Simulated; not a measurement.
# Gd₂BiO₂: which moments are parallel?

Gd₂BiO₂ in the tetragonal space group I4/mmm. Collinear spins, PBE+U. Red arrows stand for moments up, blue ones for moments down; the arrows' direction in space is only a way to draw them. Other atoms are drawn small. Thin lines mark a cell that repeats in the calculation.

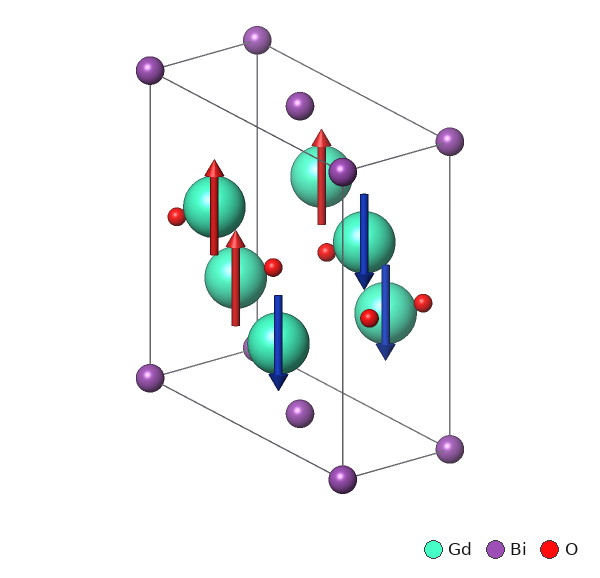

The Gd atoms carry 6.85 μB each, as the program attributes them to the atoms. Counted once each, as many moments point up as down, so the order is antiferromagnetic; the picture shows some atoms more than once. Seen from any one Gd atom, of the 4 Gd at 3.58 Å, 2 are parallel and 2 antiparallel; all four Gd at 3.91 Å are antiparallel; the one Gd at 4.54 Å is antiparallel. Whether this order is the lowest in energy takes runs of other orders to tell.

Run time: 8.6 s on 4 threads of AMD EPYC 9B45 (Zen 5), shared host (SCF, PBE+U, spin-polarised, Gd2BiO2, 10 atoms, k-mesh 8×8×4, cutoff 420 eV).
